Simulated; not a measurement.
**Li$_{3}$Nb$_{2}$O$_{6}$ (charge +1): single-point calculation**

System: Li$_{3}$Nb$_{2}$O$_{6}$ (defect cell, 11 atoms in the cell, total charge +1).
Method: DFT LDA, scalar-relativistic, plane waves, PAW, PAW set soft_1, no spin polarisation.

The structure derives from an entry of the Crystallography Open Database. Figures and captions count atoms from 1; the log counts them from 0 in places.

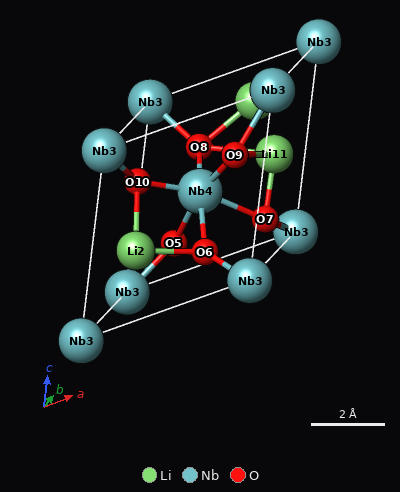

Fig. 1: The structure (ball-and-stick view of the reduced cell, seen slightly off an axis; atoms are numbered from 1 in the order of the input).

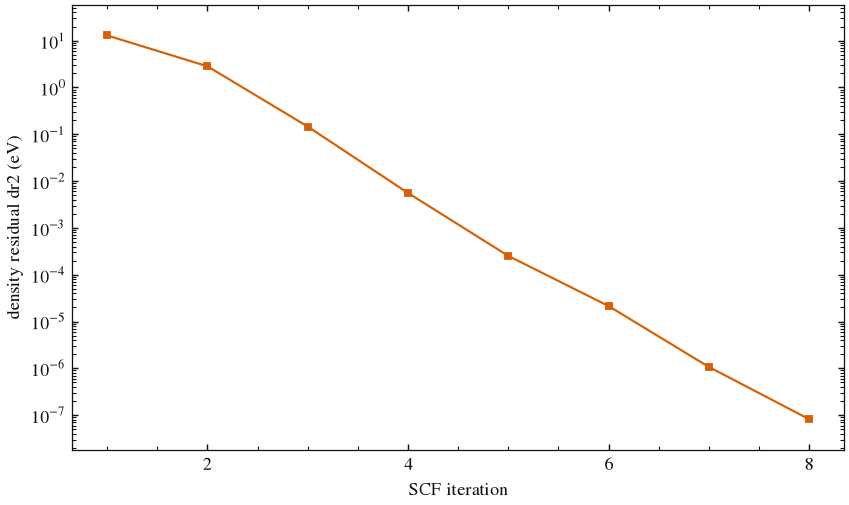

Fig. 2: Convergence of the self-consistent field: density residual dr2 against the SCF iteration. The residual falls at every step.

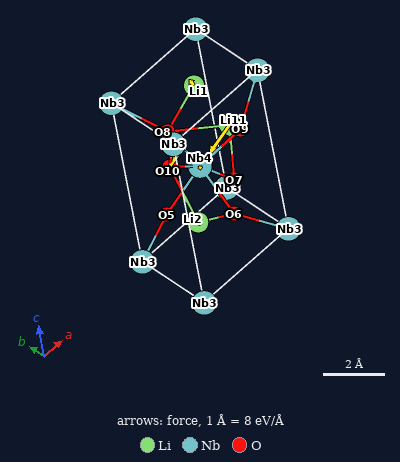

Fig. 3: Forces on the atoms as yellow arrows (ball-and-stick view of the reduced cell, seen slightly off an axis; atoms are numbered from 1 in the order of the input); the smallest are left out. The largest act on Li11 (9.58 eV/Å); O10 (8.32 eV/Å). The geometry is not a stationary point of this energy.

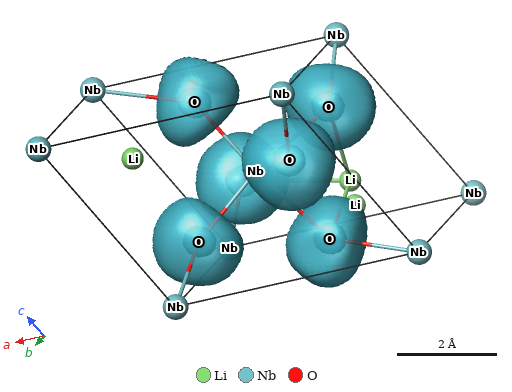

Fig. 4: Isosurface of the electron localisation function at 0.65 (cyan), seen at an oblique angle. Core shells and regions of very low density are left out. Sticks mark near contacts. The outline is the calculation cell. Values along the shortest contacts: Li–O (1.35 Å): the ELF is about 0.70 at the midpoint. Nb–O (1.88 Å): the ELF peaks at about 0.80 in the valence shell of O, 0.5 Å from its nucleus, and drops to about 0.30 between the two atoms. Core electrons are frozen (PAW), so the fields are smoothed inside the atomic spheres.

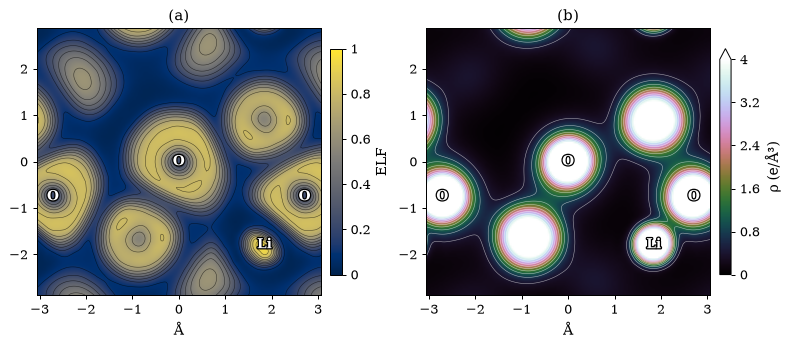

Fig. 5: (a) electron localisation function; (b) valence charge density (pseudo) on the (011) plane of the calculation cell. Atoms in the plane: O and Li. Li–O (1.35 Å): ρ at the midpoint is about 1.6 e/Å³; the ELF is about 0.70 at the midpoint. Away from the nuclei the density in this plane falls to 0.05 e/Å³ at its lowest. The strong features right at Li lie inside the PAW spheres (semicore, d or f shells) and say nothing about bonding.

These pictures come from the run below.

Input file:
```yaml
crystal:
  lattice:
    - [2.5332473132, 1.4625710182, 4.5629806715]
    - [-2.5332473132, 1.4625710182, 4.5629806715]
    - [0.0, -2.9251420364, 4.5629806715]
  atoms:
    - { symbol: Li, position: [0.2820905801, 0.2820905801, 0.2820905801] }
    - { symbol: Li, position: [0.7820905801, 0.7820905801, 0.7820905801] }
    - { symbol: Nb, position: [0.9985295606, 0.9985295606, 0.9985295606] }
    - { symbol: Nb, position: [0.4985295606, 0.4985295606, 0.4985295606] }
    - { symbol: O, position: [0.1062383897, 0.3667481032, 0.7180633663] }
    - { symbol: O, position: [0.7180633663, 0.1062383897, 0.3667481032] }
    - { symbol: O, position: [0.3667481032, 0.7180633663, 0.1062383897] }
    - { symbol: O, position: [0.2180633663, 0.8667481032, 0.6062383897] }
    - { symbol: O, position: [0.8667481032, 0.6062383897, 0.2180633663] }
    - { symbol: O, position: [0.6062383897, 0.2180633663, 0.8667481032] }
    - { symbol: Li, position: [0.4326836807, 0.0276434769, 0.0824851669] }
total_charge: 1
basis:
  ecutwfc: 420
kpoints:
  mp_grid: { grid: [6, 6, 6] }
hamiltonian:
  xc: lda
  pseudopotentials: { kind: paw, paw: { folder: soft_1 } }
scf:
  occupations: { method: gaussian, width: 0.05 }
output:
  forces: true
  stress: true
  eigenvalues: true
  write_density: true
  write_potential: true
  elf: true
  volumetric_format: npy
```

Command:
```bash
dft run input.yaml --threads 4 --pin off --max-ram 8192MiB --backend cpu --events-out ev --progress --plain --runs-dir out
```

Log:
```
Warning: [file] the record states the generating functional pbe (its physics header spells it `PBE`), which answers neither for hamiltonian.xc's functional nor for the lda family's — results may be inconsistent (PPs are generated against a specific XC)
Warning: [file] the record states the generating functional pbe (its physics header spells it `PBE`), which answers neither for hamiltonian.xc's functional nor for the lda family's — results may be inconsistent (PPs are generated against a specific XC)
Warning: [file] the record states the generating functional pbe (its physics header spells it `PBE`), which answers neither for hamiltonian.xc's functional nor for the lda family's — results may be inconsistent (PPs are generated against a specific XC)
Engine: dft, x86_64-unknown-linux-gnu
Pseudopotentials: kind: paw
Pseudopotential: Li, paw, valence charge 3, recommended cutoff 420 eV (normal), [file]
Pseudopotential: Nb, paw, valence charge 13, recommended cutoff 420 eV (normal), [file]
Pseudopotential: O, paw, valence charge 6, recommended cutoff 420 eV (normal), [file]
Functional definition: SPW92
  exchange = slater_x
  correlation = pw_c
Crystal: 11 atoms, lattice volume = 101.437 Å³
Basis set: ecut = 420 eV, 1947 PW (Γ)
Bands: 46, of which v1, the nominal top of the filled ones, is band 35 counted from 1 (34 counted from 0)
Symmetry: 1 space group operations
Space group: P1 (ITA 1), of the structure as read, at distance tolerance 4.7e-5 Å
k-points: 112 of 216 (time reversal used)
Non-local potential: Li, projectors of the file, l = 0: 3, l = 1: 2, l = 2: 1
Non-local potential: Nb, projectors of the file, l = 0: 3, l = 1: 2, l = 2: 2, l = 3: 1
Non-local potential: O, projectors of the file, l = 0: 2, l = 1: 2, l = 2: 1
PAW form: soft (Blöchl's): semilocal exchange-correlation on the pseudo side does not see the compensation charge
PAW frozen core: Nb, regenerated for the run's functional, and the local potential with it (the file was generated under x = pbe(κ = 0.804, μ = 0.2195149727645171), c = pbe(β = 0.06672455060314922))
PAW frozen core: O, regenerated for the run's functional, and the local potential with it (the file was generated under x = pbe(κ = 0.804, μ = 0.2195149727645171), c = pbe(β = 0.06672455060314922))
PAW one-centre angular grid: Li, 110 points (default); XC on 64 Gauss nodes
PAW one-centre angular grid: Nb, 590 points (default); XC on 64 Gauss nodes
PAW one-centre angular grid: O, 110 points (default); XC on 64 Gauss nodes
Initial density: superposition of atomic densities (chi_scale 0.1, normalization cell, long waves kept (reshape's long-wave potential 0.01 eV rms))
Initial wavefunctions: pseudopotential atomic-orbital guess
Functional: x = slater, c = lda
SCF iter   1: F=—  HF=-12846.142857 eV  |F-HF|=—  |Δ(HF+E_count)|=         —  Δρ=1.15e-1  dr2=1.29e1  ethr=3.10e-3  ⟨swp⟩=6.0  Hψ=21520  notcnv=0  defer=19
preconditioner: auto → Resta (q_TF=auto, 2.565 Å⁻¹)  ε∞=4.8  [insulator: Δε(μ)=4.100 eV  Ē_g=13.093 eV  σ=0.050 eV  W_gap=1.00  n_scr=26 (ndim 8)  ℏωp=25.5 eV  f_vac=0.000  D(μ)=0.00/eV (n_scr^D=0)  ε∞_Penn≈4.8]
SCF iter   2: F=—  HF=-12843.423412 eV  |F-HF|=—  |Δ(HF+E_count)|=    2.72e0  Δρ=5.03e-2  dr2=2.83e0  ethr=3.10e-3  ⟨swp⟩=2.0  Hψ=9408  notcnv=0  defer=560
SCF iter   3: F=—  HF=-12842.636510 eV  |F-HF|=—  |Δ(HF+E_count)|=   7.87e-1  Δρ=1.08e-2  dr2=1.46e-1  ethr=3.10e-3  ⟨swp⟩=2.0  Hψ=7473  notcnv=0  defer=560
SCF iter   4: F=—  HF=-12842.598451 eV  |F-HF|=—  |Δ(HF+E_count)|=   3.81e-2  Δρ=2.11e-3  dr2=5.56e-3  ethr=2.08e-4  ⟨swp⟩=2.9  Hψ=10159  notcnv=0  defer=560
SCF iter   5: F=—  HF=-12842.597958 eV  |F-HF|=—  |Δ(HF+E_count)|=   4.93e-4  Δρ=4.75e-4  dr2=2.52e-4  ethr=7.94e-6  ⟨swp⟩=2.4  Hψ=8015  notcnv=0  defer=560
SCF iter   6: F=—  HF=-12842.597925 eV  |F-HF|=—  |Δ(HF+E_count)|=   3.27e-5  Δρ=1.44e-4  dr2=2.14e-5  ethr=3.61e-7  ⟨swp⟩=2.0  Hψ=6969  notcnv=0  defer=560
SCF iter   7: F=—  HF=-12842.597925 eV  |F-HF|=—  |Δ(HF+E_count)|=   5.69e-8  Δρ=3.08e-5  dr2=1.07e-6  ethr=3.06e-8  ⟨swp⟩=2.0  Hψ=6683  notcnv=0  defer=560
SCF iter   8: F=-12842.597925 eV  HF=-12842.597925 eV  |F-HF|=2.20e-8  |Δ(HF+E_count)|=   6.90e-8  Δρ=7.61e-6  dr2=8.18e-8  ethr=1.43e-10  ⟨swp⟩=16.7  Hψ=39036  notcnv=0
SCF 1 converged in 8 iterations: F = -12842.597925 eV  dr2 = 8.18e-8
  greatest PAW one-centre occupation: 1.001 electrons in one spin orbital (limit 2), on the Li atom at site 10 (counted from 0), in its partial waves of l = 0
SCF converged after 8 iterations
Free energy (F): -12842.597925 eV
Harris-Foulkes:  -12842.597925 eV  (|F-HF|=2.20e-8)
Internal energy: -12842.597925 eV  (E = F + TS)
E sigma→0 (E₀):  -12842.597925 eV
Fermi energy:    9.774073 eV
--- Per-component energies (eV) ---
  E_band       = -532.383824
  E_kinetic    = 1804.675611
  E_local      = -4040.605645  (includes V_loc(G=0)·N_el)
  E_nonlocal   = 455.811069
  E_hartree    = 1388.015320
  E_xc         = -775.560461
  E_vxc        = -974.626559  (∫ρ·V_xc dr)
  E_paw        = -6919.384354  (= ΣΔE_a)
  E_vpaw       = -553.674498  (= ΣTr[D̂ρ^β])
  E_aug_tail   = 0.005730  (compensation charges beyond the density's cutoff)
  E_ewald      = -4756.988110
  E_core_change = 1.432916  (= ΣΔE_core)
  E_smearing   = -0.000000  (= −TS)
  E_closure    = -0.000000  (closes the sum)
  E_deformation_potential = 19.943603  (in the stress; not in F)
  Σ components = -12842.597925   (vs F -12842.597925, Δ=0.00e0)
--- Forces (eV/Å), atoms counted from 1 ---
  atom   1  Li    -1.26346588    -0.53178214     1.92961013
  atom   2  Li     0.96649736     0.64176088    -0.67049277
  atom   3  Nb    -0.25012424     0.06832972     0.14315616
  atom   4  Nb     0.68913249    -0.45405902    -0.94340371
  atom   5  O      0.35549434    -0.15981817     0.31768827
  atom   6  O     -0.02440552     0.18488900     0.01173840
  atom   7  O      0.23210746     0.17499643     0.53230466
  atom   8  O      0.00200504     0.86728842    -0.31829369
  atom   9  O     -0.46953063     0.22423853    -0.24908255
  atom  10  O     -0.16044106     6.97113302     4.54021880
  atom  11  Li    -0.07732891    -7.98689498    -5.29329231
  max |Σ_I F_I| component: 1.51e-4 eV/Å
--- Stress (GPa, compression-positive) ---
       15.722805      -3.108618      -1.656820
       -3.108619      29.308096       8.166337
       -1.656822       8.166336      21.465463
  P = ⅓ Tr σ = 22.1655 GPa (221.655 kbar)
--- Band table (eV; the first three rows and the last of 112) ---
  k-point 0: bands = ["-45.7872", "-45.6492", "-34.2203", "-33.4849", "-32.9253", "-22.3093", "-22.1508", "-22.0962", "-21.9832", "-21.9206", "-21.8530", "-8.8195", "-8.2133", "-7.9571", "-7.4159", "-6.7680", "-6.6119", "3.1227", "3.3449", "3.5257", "3.6885", "3.7594", "4.6388", "5.4715", "5.7481", "5.8623", "6.5301", "6.6842", "7.1320", "7.1944", "7.4326", "7.5201", "7.5938", "7.9802", "8.0464", "11.4593", "11.6303", "12.0365", "13.1341", "13.2840", "13.5931", "15.5773", "16.1524", "16.2506", "17.5799", "18.1412"]
  k-point 1: bands = ["-45.7870", "-45.6494", "-34.2211", "-33.4850", "-32.9253", "-22.2990", "-22.1413", "-22.0846", "-21.9914", "-21.9317", "-21.8664", "-8.7316", "-8.1390", "-7.8875", "-7.4979", "-6.8605", "-6.7258", "3.1876", "3.4368", "3.5392", "3.8689", "4.0570", "4.6050", "5.3414", "5.5137", "5.7331", "6.4465", "6.6291", "6.9473", "7.2070", "7.4291", "7.4815", "7.7219", "7.8663", "8.0025", "11.5517", "11.7486", "12.0015", "13.1886", "13.3599", "13.5221", "15.8712", "16.0646", "16.2701", "17.6990", "18.2399"]
  k-point 2: bands = ["-45.7865", "-45.6497", "-34.2225", "-33.4853", "-32.9254", "-22.2768", "-22.1168", "-22.0597", "-22.0075", "-21.9561", "-21.9002", "-8.5042", "-7.9360", "-7.7396", "-7.6621", "-7.1200", "-6.9928", "3.3425", "3.6672", "3.8653", "4.2550", "4.4140", "4.7669", "4.9435", "5.1425", "5.4347", "6.0413", "6.3342", "6.7136", "7.1282", "7.3759", "7.5992", "7.6926", "7.7732", "8.0021", "11.7339", "11.9903", "12.3779", "12.8905", "13.2960", "13.4186", "16.0565", "16.3784", "16.7511", "17.8000", "18.1506"]
  k-point 111: bands = ["-45.7866", "-45.6498", "-34.2210", "-33.4854", "-32.9253", "-22.2794", "-22.0938", "-22.0499", "-22.0056", "-21.9685", "-21.9260", "-8.3318", "-7.9320", "-7.7097", "-7.4614", "-7.4094", "-7.1835", "3.7755", "4.2193", "4.3404", "4.4398", "4.5866", "4.7483", "4.8727", "5.0898", "5.3300", "5.4406", "5.7525", "5.7919", "6.9136", "7.2678", "7.4565", "7.6925", "7.7602", "7.9285", "12.5189", "12.8089", "12.8734", "12.9707", "13.0529", "13.1694", "16.4828", "16.6943", "17.0680", "17.1147", "17.1931"]
```

Summary:

- outcome: converged
- electrons treated: 70
- free energy: −12842.5979 eV
- Fermi energy: 9.774 eV
- gap on the k-point mesh: 3.37 eV
- pressure: 22.17 GPa
- largest force (length of the vector): 9.582 eV/Å
- hardware: 4 threads of Intel Xeon (Sapphire Rapids), 32 GiB of memory available, shared host
- wall time: 11 s (CPU time 43 s)
- peak memory: 0.7 GiB

Notes:

Warnings of the run: the PAW datasets were made with another functional.
